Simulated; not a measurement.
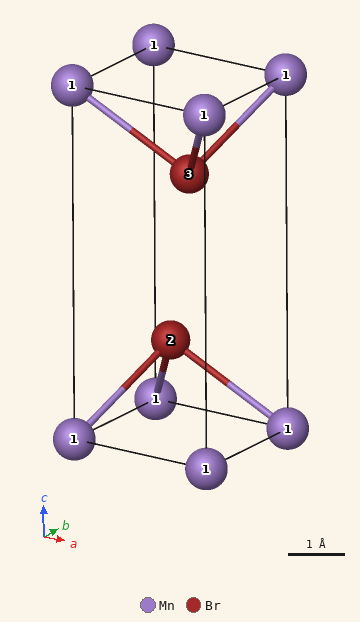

Figure 1. The input geometry (ball-and-stick view of the cell of the calculation, seen slightly off an axis; atoms are numbered from 1 in the order of the input). An atom can appear more than once, as a periodic image.

MnBr₂: single-point calculation

- system: MnBr₂ (P-1, 3 atoms in the cell)
- method: DFT r2SCAN, scalar-relativistic, plane waves, PAW, spin-polarised

The structure derives from an entry of the Crystallography Open Database. It belongs to a series of runs on one base structure; here: band edges sought over the zone. Figures and captions count atoms from 1; the log counts them from 0 in places.

Log
```
Warning: checkpoint.read: spin seed differs: saved 9e40b544795c…, current 57e63a871b15…; the loaded state replaces the seed-built initial guess (but the starting_ns of a DFT+U solve that opens without the state's occupation matrices), so the run may converge into the producing seed's basin, or, where the symmetry group that follows from this deck's starting moments and starting_ns does not hold the saved magnetisation, lose that magnetisation at its first build. Where atoms have moved since the state was saved, this difference can also decide whether moments are moved with them. A self-consistent run of this deck without the state starts from its starting moments and, under a DFT+U term, its starting_ns
Engine: dft, aarch64-unknown-linux-gnu
Pseudopotentials: kind: paw
Pseudopotential: Mn, paw, valence charge 15, recommended cutoff 500 eV (meta_gga), Mn.paw
Pseudopotential: Br, paw, valence charge 7, recommended cutoff 500 eV (meta_gga), Br.paw
Functional definition: r2SCAN
  parameter k0 = 0.174
  parameter k1 = 0.065
  parameter a1 = 4.9479
  exchange = r2scan_x(k0 = k0, k1 = k1, a1 = a1)
  correlation = r2scan_c
Crystal: 3 atoms, lattice volume = 84.363 Å³
Basis set: ecut = 500 eV, 2123 PW (Γ), exchange–correlation on 120×120×192 points (64 copies of the dense FFT grid, shifted against one another)
Bands: 21, of which v1, the nominal top of the filled ones, is band 15 counted from 1 (14 counted from 0)
Symmetry: 2 space group operations
Space group: P-1 (ITA 2), of the structure as read, at distance tolerance 4.4e-5 Å
Magnetic group: BNS 2.4 (UNI 4), of the structure as read, at distance tolerance 4.4e-5 Å
k-points: 76 of 144
Non-local potential: Mn, projectors of the file, l = 0: 3, l = 1: 2, l = 2: 3, l = 3: 1
Non-local potential: Br, projectors of the file, l = 0: 2, l = 1: 2, l = 2: 2
PAW form: soft (Blöchl's): semilocal exchange-correlation on the pseudo side does not see the compensation charge
PAW frozen core: Mn, regenerated for the run's functional (the file was generated under x = pbe(κ = 0.804, μ = 0.2195149727645171), c = pbe(β = 0.06672455060314922))
PAW frozen core: Br, regenerated for the run's functional (the file was generated under x = pbe(κ = 0.804, μ = 0.2195149727645171), c = pbe(β = 0.06672455060314922))
PAW one-centre angular grid: Mn, 590 points (default); XC on 160 Gauss nodes
PAW one-centre angular grid: Br, 302 points (default); XC on 160 Gauss nodes
Initial density: read from a saved state, or passed on in memory by an earlier SCF of this step, an earlier step, the calling program or the single point that the run made first
Stability of the state it starts from, as read at its close in the collinear treatment: not read, because the mixer in use, unlike msr1, does not test its closes by its own steps (another_mixer); its run was given moments
Starting moments: Σ|m| = 4.97 μB on 1 of 3 sites; this step starts from the density that it was given
Initial wavefunctions: pseudopotential atomic-orbital guess
Functional: x = r2scan, c = r2scan; τ floored in thin density (d = 2e-4 eV/Å³)
iter 1 solved again at ethr=3.83e-7 eV; its pass at ethr=3.10e-3 eV (dr2=1.11e-4 eV) is discarded
SCF iter   1: F=—  HF=-9493.427357 eV  |F-HF|=—  |Δ(HF+E_count)|=         —  Δρ=2.76e-6 (↑2.65e-6 ↓2.76e-6)  dr2=9.35e-9  dr2_τ=2.26e-10  dr2_m=1.01e-10  M=5.000 μB ∫|m|=5.002 μB  β_m=1.20  ethr=3.83e-7  ⟨swp⟩=4.0  Hψ=26651  notcnv=0
eigensolver tolerance schedule: the retry pair's looser diagonalisation over-reported the residual by 11886.67 of it (diagonalisation noise at an unbounded share of the residual, at the tolerance the schedule requests for it); recorded, not acted on — ethr = c·dr2/N_el stays at c = 1.0e-1
preconditioner: auto → Resta (q_TF=auto, 2.283 Å⁻¹)  ε∞=3.9  [insulator: Δε(μ)=2.615 eV  Ē_g=10.866 eV  σ=0.020 eV  W_gap=1.00  n_scr=22 (ndim 8)  ℏωp=18.5 eV  f_vac=0.109  D(μ)=0.00/eV (n_scr^D=0)  ε∞_Penn≈3.9]
spin=Collinear: Resta preconditioning applied to the charge; magnetization (m = ρ↑ − ρ↓) channel mixes plain (no charge-response kernel on spin).
SCF iter   2: F=—  HF=-9493.427359 eV  |F-HF|=—  |Δ(HF+E_count)|=   2.40e-6  Δρ=1.98e-6 (↑1.96e-6 ↓1.98e-6)  dr2=5.25e-9  dr2_τ=1.31e-10  dr2_m=9.26e-11  M=5.000 μB ∫|m|=5.002 μB  β_m=1.20  ethr=3.22e-11  ⟨swp⟩=6.9  Hψ=15012  notcnv=0  κ⁻¹=1.0e0(r=1)
SCF iter   3: F=-9493.427359 eV  HF=-9493.427359 eV  |F-HF|=2.14e-9  |Δ(HF+E_count)|=   4.05e-9  Δρ=1.03e-6 (↑1.02e-6 ↓1.03e-6)  dr2=1.56e-9  dr2_τ=4.89e-11  dr2_m=1.11e-10  M=5.000 μB ∫|m|=5.002 μB  ethr=1.81e-11  ⟨swp⟩=2.0  Hψ=9001  notcnv=0
SCF 1 converged in 3 iterations: F = -9493.427359 eV  dr2 = 1.56e-9
  greatest PAW one-centre occupation: 1.006 electrons in one spin orbital (limit 2), on the Mn atom at site 0 (counted from 0), in its partial waves of l = 1
this state was not tested for a lower state beside it, because the mixer in use, unlike msr1, does not test its closes by its own steps (another_mixer; see scf.mixing.algorithm and scf.lower_state_search)
NSCF: frozen V_eff on 112 k-points
NSCF: frozen V_eff on 112 k-points
NSCF: frozen V_eff on 112 k-points
NSCF: frozen V_eff on 112 k-points
NSCF: frozen V_eff on 112 k-points
NSCF: frozen V_eff on 112 k-points
NSCF: frozen V_eff on 11 k-points
NSCF: frozen V_eff on 36 k-points
NSCF: frozen V_eff on 32 k-points
NSCF: frozen V_eff on 32 k-points
NSCF: frozen V_eff on 16 k-points
NSCF: frozen V_eff on 3 k-points
SCF converged after 3 iterations
Magnetization: 5.0000 μB (17.0000 up, 12.0000 down)
Absolute magnetization: 5.0016 μB (∫|ρ↑−ρ↓|, with the PAW one-centre terms)
Spin contamination: 0.0087 ħ² per cell (⟨S²⟩ above its minimum at these occupations)
Per-site moments (μB) at R_I (Å): [(4.521721356777553, 1.1105218256033735), (0.08825205113462414, 1.1105218256033738), (0.08825205113462434, 1.1105218256033735)]
Free energy (F): -9493.427359 eV
Harris-Foulkes:  -9493.427359 eV  (|F-HF|=2.14e-9)
Internal energy: -9493.427359 eV  (E = F + TS)
E sigma→0 (E₀):  -9493.427359 eV
Fermi energy:    5.181677 eV
--- Per-component energies (eV) ---
  E_band       = -446.407766
  E_kinetic    = 565.789075
  E_local      = -3825.408559  (includes V_loc(G=0)·N_el)
  E_nonlocal   = 397.229975
  E_hartree    = 1564.937652
  E_xc         = -607.652747
  E_vxc        = -384.861594  (∫ρ·V_xc dr)
  E_paw        = -5860.561791  (= ΣΔE_a)
  E_vpaw       = -351.157378  (= ΣTr[D̂ρ^β])
  E_aug_tail   = -0.000005  (compensation charges beyond the density's cutoff)
  E_vtau       = 22.125504  (kinetic-family band-sum trace: ∫τ·v_τ [+ j·A + Jᵃ·Aᵃ] dr)
  E_ewald      = -1727.161529
  E_core_change = -0.599431  (= ΣΔE_core)
  E_smearing   = -0.000000  (= −TS)
  E_closure    = 0.000000  (closes the sum)
  Σ components = -9493.427359   (vs F -9493.427359, Δ=0.00e0)
--- Forces (eV/Å), atoms counted from 1 ---
  atom   1  Mn     0.00000000     0.00000000     0.00000000
  atom   2  Br    -0.00038276    -0.00002441     0.00020631
  atom   3  Br     0.00038276     0.00002441    -0.00020631
  max |Σ_I F_I| component: 0.00e0 eV/Å
--- Stress (GPa, compression-positive) ---
        0.006789       0.018112      -0.084042
        0.018112       0.009070      -0.013604
       -0.084040      -0.013604       0.054250
  P = ⅓ Tr σ = 0.0234 GPa (0.234 kbar)
--- Band table (eV; the first three rows and the last of 152) ---
  k-point 0 ↑: bands = ["-80.6460", "-48.1399", "-48.1349", "-48.1334", "-11.5487", "-10.9151", "-0.9268", "0.1055", "0.1144", "1.3282", "1.3294", "1.7177", "2.5067", "2.5178", "2.5879", "3.7971", "3.8052", "7.4701", "9.2711", "12.2856", "12.2941"]
  k-point 1 ↑: bands = ["-80.6460", "-48.1399", "-48.1349", "-48.1334", "-11.5090", "-10.9653", "-0.7220", "0.1125", "0.1176", "1.3279", "1.3290", "1.6951", "2.1722", "2.4803", "2.4893", "3.8267", "3.8366", "8.0027", "9.2931", "12.2201", "12.2336"]
  k-point 2 ↑: bands = ["-80.6460", "-48.1399", "-48.1349", "-48.1334", "-11.4607", "-11.0242", "-0.4600", "0.1194", "0.1209", "1.3275", "1.3286", "1.5554", "1.8532", "2.4437", "2.4715", "3.8478", "3.8740", "8.6188", "9.2528", "12.1522", "12.1866"]
  k-point 75 ↓: bands = ["-74.2660", "-41.7855", "-41.7806", "-41.7793", "-10.7492", "-10.7078", "-0.5767", "-0.0868", "1.6528", "1.6568", "1.6837", "1.8144", "6.5080", "7.3930", "7.4419", "7.9285", "8.1077", "9.8380", "10.2838", "12.0898", "13.3441"]
--- Löwdin populations: 3 sites ---
  site symbol       q [e]    m [muB]
     0     Mn     13.8620     4.7126
     1     Br      7.4944     0.1334
     2     Br      7.4944     0.1334
  spilling = 0.005144 (of n_electrons = 29.000000)
```

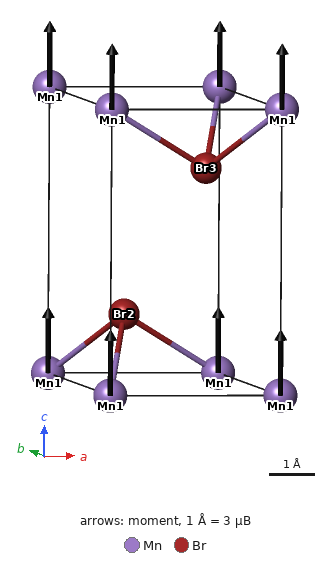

Figure 2. Magnetic moments of the sites as black arrows (ball-and-stick view of the cell of the calculation, seen slightly off an axis; atoms are numbered from 1 in the order of the input); small moments hardly show. The run is collinear, so the axis drawn is arbitrary. Site moments: Mn1 (4.52 μB); Br2, Br3 (0.09 μB). They are counted near the atoms and needn't add up to the moment of the cell.

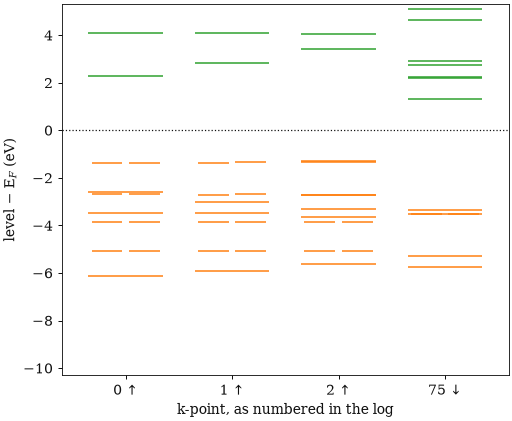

Figure 3. Kohn–Sham levels near the Fermi level (dotted) at the few k-points that the log prints; levels within 0.02 eV of each other stand side by side. Among these points the highest filled and lowest empty levels are 2.63 eV apart; the gap on the full mesh, 2.62 eV, has an edge at a point that isn't printed.

The run was set up as follows.

Input
```yaml
crystal:
  lattice:
    - [3.8696684849, 0.0, 0.0]
    - [-1.9348342424, 3.3512312121, 0.0]
    - [0.1951623563, 0.0, 6.5054118757]
  atoms:
    - { symbol: Mn, position: [0.0, 0.0, 0.0], spin: 4.97 }
    - { symbol: Br, position: [0.3226815291, 0.6668180494, 0.2316924143] }
    - { symbol: Br, position: [0.6773184709, 0.3331819506, 0.7683075857] }
basis:
  ecutwfc: 500
kpoints:
  mp_grid: { grid: [6, 6, 4] }
  band_path: { path: [VBM, CBM], npoints: 2 }
hamiltonian:
  xc: r2scan
scf:
  occupations: { method: gaussian, width: 0.02 }
output:
  forces: true
  stress: true
  eigenvalues: true
  populations: true
magnetization:
  spin_polarized: true
checkpoint:
  read: start.run
  write: ck
  compress: false
  write_wavefunctions: false
  write_every: 100000
```

Command:
```bash
dft run input.yaml --threads 1 --pin off --max-ram 2560MiB --backend cpu --events-out ev --progress --plain --runs-dir out
```

Summary

- outcome: converged
- space group (tolerance 0.01 Å): P-1 (2)
- electrons treated: 29
- free energy: −9493.4274 eV
- Fermi energy: 5.182 eV
- gap on the k-point mesh: 2.62 eV
- gap on the band path: 2.62 eV
- net moment of the cell: 5.00 μB
- integrated absolute moment: 5.00 μB
- pressure: 0.02 GPa
- largest force (length of the vector): under 0.001 eV/Å
- hardware: 1 thread of Arm Neoverse V2, 24 GiB of memory available, shared host
- wall time: 2.1 min
- peak memory: 0.69 GiB

Remarks

The electronic state found may not be the lowest one. Warnings of the run: the state was not tested for a lower one.
